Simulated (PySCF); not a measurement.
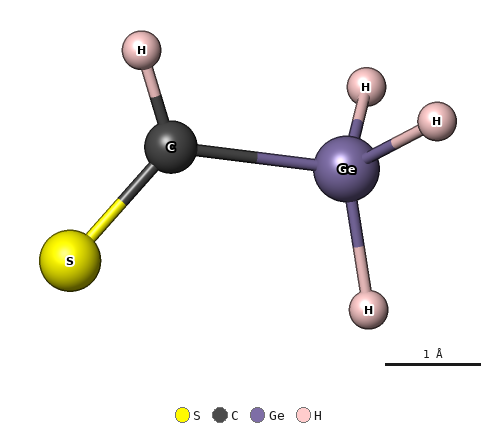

Figure 1. The input geometry (ball-and-stick view, seen at a tilt). Sticks mark near contacts.

**CH₄GeS: property calculation**

- system: CH₄GeS
- method: BP86/def2-SVP, RKS (PySCF 2.14.0)

The geometry comes from this level: PBE0-D4/def2-TZVP.

The input (run.py)
```python
# S=[CH][GeH3]
import numpy
from pyscf import gto, scf, dft, lo

mol = gto.M(
    atom='''
S      0.214295    -4.410432     1.174465
C     -1.061459    -1.864404     0.122265
Ge     0.692396     1.391027    -0.161194
H     -3.037168    -1.909001    -0.486038
H      0.631357     2.243294    -2.940792
H     -0.733970     3.359933     1.434113
H      3.410200     1.061081     0.771008
''',
    spin=0,
    basis='def2-svp',
    unit='bohr',
    verbose=4,
    max_memory=1860,
)

mf = dft.RKS(mol, xc='bp86')
mf.conv_tol = 1e-12
mf.grids.level = 4
mf.kernel()

e_final = mf.e_tot
print('E = %.10f Eh' % e_final)
mf.analyze()
quad = mf.quad_moment()
occ = mf.mo_coeff[:, mf.mo_occ > 0]
iaos = lo.vec_lowdin(lo.iao.iao(mol, occ), mf.get_ovlp())
c = iaos.T @ mf.get_ovlp() @ occ
pop_iao, q_iao = scf.hf.mulliken_pop(lo.iao.reference_mol(mol), (c * mf.mo_occ[mf.mo_occ > 0]) @ c.T, numpy.eye(c.shape[0]), verbose=0)
print('IAO charges', numpy.round(q_iao, 4))
```

Launched with:
```bash
OMP_NUM_THREADS=1 python run.py
```

Output
```
PySCF version 2.14.0

[INPUT] num. atoms = 7
[INPUT] num. electrons = 58
[INPUT] charge = 0
[INPUT] spin (= nelec alpha-beta = 2S) = 0
[INPUT] symmetry False subgroup None
[INPUT] Mole.unit = bohr
[INPUT] Symbol           X                Y                Z      unit          X                Y                Z       unit  Magmom
[INPUT]  1 S      0.113400030414  -2.333900104712   0.621500113023 AA    0.214295000000  -4.410432000000   1.174465000000 Bohr   0.0
[INPUT]  2 C     -0.561699913126  -0.986600108748   0.064699851693 AA   -1.061459000000  -1.864404000000   0.122265000000 Bohr   0.0
[INPUT]  3 Ge     0.366400184132   0.736099788174  -0.085300191337 AA    0.692396000000   1.391027000000  -0.161194000000 Bohr   0.0
[INPUT]  4 H     -1.607200091335  -1.010199824823  -0.257200233241 AA   -3.037168000000  -1.909001000000  -0.486038000000 Bohr   0.0
[INPUT]  5 H      0.334099736355   1.187100062194  -1.556200108456 AA    0.631357000000   2.243294000000  -2.940792000000 Bohr   0.0
[INPUT]  6 H     -0.388400197499   1.777999973818   0.758899917484 AA   -0.733970000000   3.359933000000   1.434113000000 Bohr   0.0
[INPUT]  7 H      1.804600124679   0.561499884140   0.407999863037 AA    3.410200000000   1.061081000000   0.771008000000 Bohr   0.0

nuclear repulsion = 226.163941044422
number of shells = 38
number of NR pGTOs = 162
number of NR cGTOs = 84
basis = def2-svp
ecp = {}

******** <class 'pyscf.dft.rks.RKS'> ********
method = RKS
initial guess = minao
damping factor = 0
level_shift factor = 0
DIIS = <class 'pyscf.scf.diis.CDIIS'>
diis_start_cycle = 1
diis_space = 8
diis_damp = 0
SCF conv_tol = 1e-12
SCF conv_tol_grad = None
SCF max_cycles = 50
direct_scf = True
direct_scf_tol = 1e-13
XC library pyscf.dft.libxc version 7.0.0
    S. Lehtola, C. Steigemann, M. J.T. Oliveira, and M. A.L. Marques.,  SoftwareX 7, 1–5 (2018)
XC functionals = bp86
    A. D. Becke.,  Phys. Rev. A 38, 3098 (1988)
    J. P. Perdew.,  Phys. Rev. B 33, 8822 (1986)
radial grids:
    Treutler-Ahlrichs [JCP 102, 346 (1995); DOI:10.1063/1.469408] (M4) radial grids

becke partition: Becke, JCP 88, 2547 (1988); DOI:10.1063/1.454033
pruning grids: <function nwchem_prune>
grids dens level: 4
symmetrized grids: False
atomic radii adjust function: <function treutler_atomic_radii_adjust>
small_rho_cutoff = 0
Set gradient conv threshold to 1e-06
Initial guess from minao.
tot grids = 150320
init E= -2515.04035458468
  HOMO = -0.248388715863912  LUMO = -0.169859514472085  gap/eV = 2.13689
cycle= 1 E= -2515.51949870508  delta_E= -0.479  |g|= 0.512  |ddm|= 2.76
  HOMO = -0.153994043413991  LUMO = -0.0978084971654036  gap/eV = 1.52889
cycle= 2 E= -2515.49397101553  delta_E= 0.0255  |g|= 0.662  |ddm|= 0.906
  HOMO = -0.189435866531962  LUMO = -0.129332988007376  gap/eV = 1.63548
cycle= 3 E= -2515.55109141463  delta_E= -0.0571  |g|= 0.0436  |ddm|= 0.609
  HOMO = -0.186721100167044  LUMO = -0.129284873987035  gap/eV = 1.56292
cycle= 4 E= -2515.55101062105  delta_E= 8.08e-05  |g|= 0.0516  |ddm|= 0.122
  HOMO = -0.188671575067161  LUMO = -0.128662732656565  gap/eV = 1.63292
cycle= 5 E= -2515.55184992505  delta_E= -0.000839  |g|= 0.00811  |ddm|= 0.0561
  HOMO = -0.189638703189933  LUMO = -0.129720555715612  gap/eV = 1.63046
cycle= 6 E= -2515.55187293926  delta_E= -2.3e-05  |g|= 0.00169  |ddm|= 0.0142
  HOMO = -0.189307964496573  LUMO = -0.129408604184045  gap/eV = 1.62994
cycle= 7 E= -2515.55187385147  delta_E= -9.12e-07  |g|= 0.000326  |ddm|= 0.00293
  HOMO = -0.189336407442912  LUMO = -0.129432638490626  gap/eV = 1.63006
cycle= 8 E= -2515.55187388103  delta_E= -2.96e-08  |g|= 6.28e-05  |ddm|= 0.00049
  HOMO = -0.189330563454915  LUMO = -0.129430361397807  gap/eV = 1.62997
cycle= 9 E= -2515.55187388243  delta_E= -1.4e-09  |g|= 1.15e-05  |ddm|= 0.000117
  HOMO = -0.189330355664584  LUMO = -0.129430427375749  gap/eV = 1.62996
cycle= 10 E= -2515.55187388248  delta_E= -5.18e-11  |g|= 2.04e-06  |ddm|= 2.69e-05
  HOMO = -0.189330560180157  LUMO = -0.129430607718998  gap/eV = 1.62996
cycle= 11 E= -2515.55187388249  delta_E= -1.36e-11  |g|= 8.62e-07  |ddm|= 4.65e-06
  HOMO = -0.189330599041374  LUMO = -0.12943061940859  gap/eV = 1.62996
cycle= 12 E= -2515.55187388248  delta_E= 1.46e-11  |g|= 6.78e-08  |ddm|= 1.6e-06
  HOMO = -0.18933059503703  LUMO = -0.129430617500998  gap/eV = 1.62996
cycle= 13 E= -2515.55187388249  delta_E= -6.37e-12  |g|= 3.33e-08  |ddm|= 1.6e-07
  HOMO = -0.189330594277997  LUMO = -0.129430615783013  gap/eV = 1.62996
cycle= 14 E= -2515.55187388249  delta_E= -9.09e-12  |g|= 1e-08  |ddm|= 3.09e-08
  HOMO = -0.189330594164711  LUMO = -0.129430615798334  gap/eV = 1.62996
cycle= 15 E= -2515.55187388249  delta_E=    0  |g|= 5.28e-09  |ddm|= 7.4e-09
  HOMO = -0.189330595251686  LUMO = -0.129430617114253  gap/eV = 1.62996
```

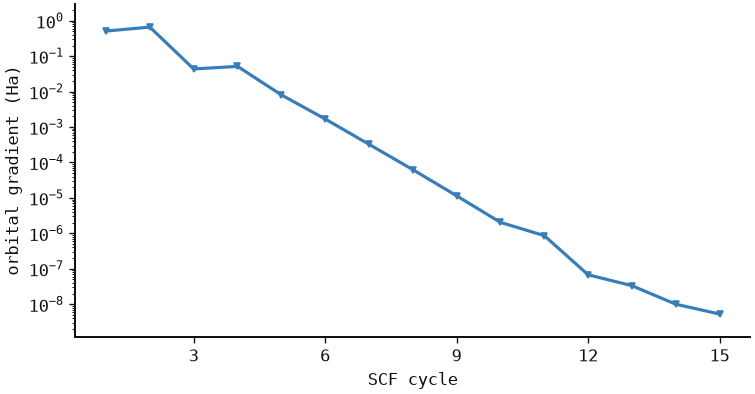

Figure 2. Convergence of the self-consistent field: orbital gradient against the SCF cycle. The residual falls almost steadily, with no more than small rises.

```
Extra cycle  E= -2515.5518738825  delta_E= -2.73e-12  |g|= 6.87e-09  |ddm|= 1.73e-08
converged SCF energy = -2515.5518738825
E = -2515.5518738825 Eh
**** SCF Summaries ****
Total Energy =                       -2515.551873882497603
Nuclear Repulsion Energy =             226.163941044421563
One-electron Energy =                -3948.054839735337737
Two-electron Energy =                 1206.339024808419026
Two-electron Coulomb Energy =         1318.207668432130504
DFT Exchange-Correlation Energy =     -111.868643623711492
HOMO-LUMO gap [eV] =                     1.629961427687237
**** MO energy ****
MO #1   energy= -397.150994958054  occ= 2
MO #2   energy= -88.0848597269981  occ= 2
MO #3   energy= -49.1811485134815  occ= 2
MO #4   energy= -43.8071684413138  occ= 2
MO #5   energy= -43.8070173136671  occ= 2
MO #6   energy= -43.8068730814531  occ= 2
MO #7   energy= -9.9756215267977   occ= 2
MO #8   energy= -7.68269525485107  occ= 2
MO #9   energy= -5.98120230772513  occ= 2
MO #10  energy= -5.71070952103046  occ= 2
MO #11  energy= -5.70837319481594  occ= 2
MO #12  energy= -5.69801026122254  occ= 2
MO #13  energy= -4.1995320973551   occ= 2
MO #14  energy= -4.19894928096824  occ= 2
MO #15  energy= -4.19862362811248  occ= 2
MO #16  energy= -1.10678563365044  occ= 2
MO #17  energy= -1.10628248280049  occ= 2
MO #18  energy= -1.1061606635232   occ= 2
MO #19  energy= -1.10398081360432  occ= 2
MO #20  energy= -1.10384391954425  occ= 2
MO #21  energy= -0.727932729664467 occ= 2
MO #22  energy= -0.551494633674895 occ= 2
MO #23  energy= -0.48766357502612  occ= 2
MO #24  energy= -0.378246373228043 occ= 2
MO #25  energy= -0.330464422930019 occ= 2
MO #26  energy= -0.329156911204383 occ= 2
MO #27  energy= -0.312815712853856 occ= 2
MO #28  energy= -0.288020829088503 occ= 2
MO #29  energy= -0.189330595251686 occ= 2
MO #30  energy= -0.129430617114253 occ= 0
MO #31  energy= 0.000836008913295938 occ= 0
MO #32  energy= 0.0261107760052659 occ= 0
MO #33  energy= 0.0306100808919241 occ= 0
MO #34  energy= 0.0380279687442435 occ= 0
MO #35  energy= 0.0780094847533777 occ= 0
MO #36  energy= 0.125667401060688  occ= 0
MO #37  energy= 0.188734048271468  occ= 0
MO #38  energy= 0.251181624589671  occ= 0
MO #39  energy= 0.253627403248935  occ= 0
MO #40  energy= 0.280955013675041  occ= 0
MO #41  energy= 0.309712576043772  occ= 0
MO #42  energy= 0.336437247461662  occ= 0
MO #43  energy= 0.357146387330884  occ= 0
MO #44  energy= 0.426138882068824  occ= 0
MO #45  energy= 0.426306053963598  occ= 0
MO #46  energy= 0.454311268717142  occ= 0
MO #47  energy= 0.473744166356607  occ= 0
MO #48  energy= 0.506892195376428  occ= 0
MO #49  energy= 0.541303986945116  occ= 0
MO #50  energy= 0.595049974801623  occ= 0
MO #51  energy= 0.596595665449468  occ= 0
MO #52  energy= 0.629246727691719  occ= 0
MO #53  energy= 0.630273867366692  occ= 0
MO #54  energy= 0.659781925204086  occ= 0
MO #55  energy= 0.707808777790401  occ= 0
MO #56  energy= 0.734809713898548  occ= 0
MO #57  energy= 0.751034927923607  occ= 0
MO #58  energy= 0.799337384113011  occ= 0
MO #59  energy= 0.814277556926715  occ= 0
MO #60  energy= 0.8216910838392    occ= 0
MO #61  energy= 0.976131730208418  occ= 0
MO #62  energy= 1.10111672716906   occ= 0
MO #63  energy= 1.26876403104575   occ= 0
MO #64  energy= 1.29551943835233   occ= 0
MO #65  energy= 1.45222934195671   occ= 0
MO #66  energy= 1.47881086008017   occ= 0
MO #67  energy= 1.54260048876248   occ= 0
MO #68  energy= 1.62884306125636   occ= 0
MO #69  energy= 1.65272633087666   occ= 0
MO #70  energy= 1.67155927852076   occ= 0
MO #71  energy= 1.78743641841608   occ= 0
MO #72  energy= 1.79446191169106   occ= 0
MO #73  energy= 1.80598020354032   occ= 0
MO #74  energy= 1.82430277272117   occ= 0
MO #75  energy= 1.86218051391513   occ= 0
MO #76  energy= 2.01014460292249   occ= 0
MO #77  energy= 2.04738326265298   occ= 0
MO #78  energy= 2.2208790739587    occ= 0
MO #79  energy= 2.36875975801041   occ= 0
MO #80  energy= 2.4067759881817    occ= 0
MO #81  energy= 2.53615582583203   occ= 0
MO #82  energy= 2.59230792647085   occ= 0
MO #83  energy= 2.610271785726     occ= 0
MO #84  energy= 2.72471048607229   occ= 0
 ** Mulliken pop on meta-lowdin orthogonal AOs  **
 ** Mulliken pop  **
pop of  0 S 1s            2.00000
pop of  0 S 2s            1.99978
pop of  0 S 3s            1.76908
pop of  0 S 4s            0.00956
pop of  0 S 2px           1.99989
pop of  0 S 2py           1.99983
pop of  0 S 2pz           1.99981
pop of  0 S 3px           1.72530
pop of  0 S 3py           1.32747
pop of  0 S 3pz           1.14635
pop of  0 S 4px           0.00387
pop of  0 S 4py           0.00697
pop of  0 S 4pz           0.00217
pop of  0 S 3dxy          0.00499
pop of  0 S 3dyz          0.00550
pop of  0 S 3dz^2         0.00316
pop of  0 S 3dxz          0.00161
pop of  0 S 3dx2-y2       0.00405
pop of  1 C 1s            1.99985
pop of  1 C 2s            1.13258
pop of  1 C 3s            0.00396
pop of  1 C 2px           1.12425
pop of  1 C 2py           1.11380
pop of  1 C 2pz           0.89563
pop of  1 C 3px           0.00357
pop of  1 C 3py           0.00452
pop of  1 C 3pz           0.00197
pop of  1 C 3dxy          0.00198
pop of  1 C 3dyz          0.00147
pop of  1 C 3dz^2         0.00117
pop of  1 C 3dxz          0.00075
pop of  1 C 3dx2-y2       0.00216
pop of  2 Ge 1s           2.00000
pop of  2 Ge 2s           1.99997
pop of  2 Ge 3s           1.99972
pop of  2 Ge 4s           1.18396
pop of  2 Ge 5s           0.00727
pop of  2 Ge 2px          1.99999
pop of  2 Ge 2py          1.99999
pop of  2 Ge 2pz          1.99999
pop of  2 Ge 3px          1.99989
pop of  2 Ge 3py          1.99988
pop of  2 Ge 3pz          1.99989
pop of  2 Ge 4px          0.84384
pop of  2 Ge 4py          0.75595
pop of  2 Ge 4pz          0.87067
pop of  2 Ge 5px          0.00945
pop of  2 Ge 5py          0.01030
pop of  2 Ge 5pz          0.00944
pop of  2 Ge 3dxy         1.99881
pop of  2 Ge 3dyz         1.99878
pop of  2 Ge 3dz^2        1.99868
pop of  2 Ge 3dxz         1.99891
pop of  2 Ge 3dx2-y2      1.99878
pop of  2 Ge 4dxy         0.00257
pop of  2 Ge 4dyz         0.00184
pop of  2 Ge 4dz^2        0.00235
pop of  2 Ge 4dxz         0.00143
pop of  2 Ge 4dx2-y2      0.00199
pop of  2 Ge 5dxy         0.00068
pop of  2 Ge 5dyz         0.00047
pop of  2 Ge 5dz^2        0.00050
pop of  2 Ge 5dxz         0.00043
pop of  2 Ge 5dx2-y2      0.00044
pop of  3 H 1s            0.87434
pop of  3 H 2s            0.00953
pop of  3 H 2px           0.00101
pop of  3 H 2py           0.00016
pop of  3 H 2pz           0.00021
pop of  4 H 1s            1.03690
pop of  4 H 2s            0.00392
pop of  4 H 2px           0.00006
pop of  4 H 2py           0.00025
pop of  4 H 2pz           0.00202
pop of  5 H 1s            1.03684
pop of  5 H 2s            0.00392
pop of  5 H 2px           0.00058
pop of  5 H 2py           0.00104
pop of  5 H 2pz           0.00071
pop of  6 H 1s            1.02751
pop of  6 H 2s            0.00465
pop of  6 H 2px           0.00202
pop of  6 H 2py           0.00014
pop of  6 H 2pz           0.00029
 ** Mulliken atomic charges  **
charge of    0S =     -0.00939
charge of    1C =     -0.28764
charge of    2Ge =      0.30314
charge of    3H =      0.11475
charge of    4H =     -0.04314
charge of    5H =     -0.04309
charge of    6H =     -0.03463
Dipole moment(X, Y, Z, Debye): -0.60180,  1.17150, -0.48852
Traceless quadrupole moment (Debye*A):

IAO charges [ 0.044  -0.4188  0.4194  0.1481 -0.0673 -0.0672 -0.0583]
```

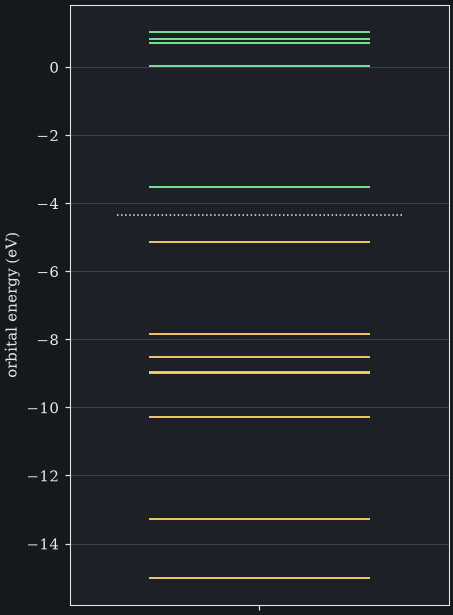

Figure 3. Orbital energies near the frontier; the dotted line parts filled from empty levels, and levels within 0.02 eV of each other stand side by side. Highest filled −5.15 eV, lowest empty −3.52 eV, 1.63 eV apart.

Key numbers

- outcome: converged
- total energy: −2515.551874 hartree
- basis functions: 84
- HOMO: −5.15 eV
- LUMO: −3.52 eV
- dipole moment: 1.40 D
- hardware: 1 thread of Intel Xeon (Sapphire Rapids), 16 GiB of memory available, shared host
- wall time: 11 s
- peak memory: 0.43 GiB
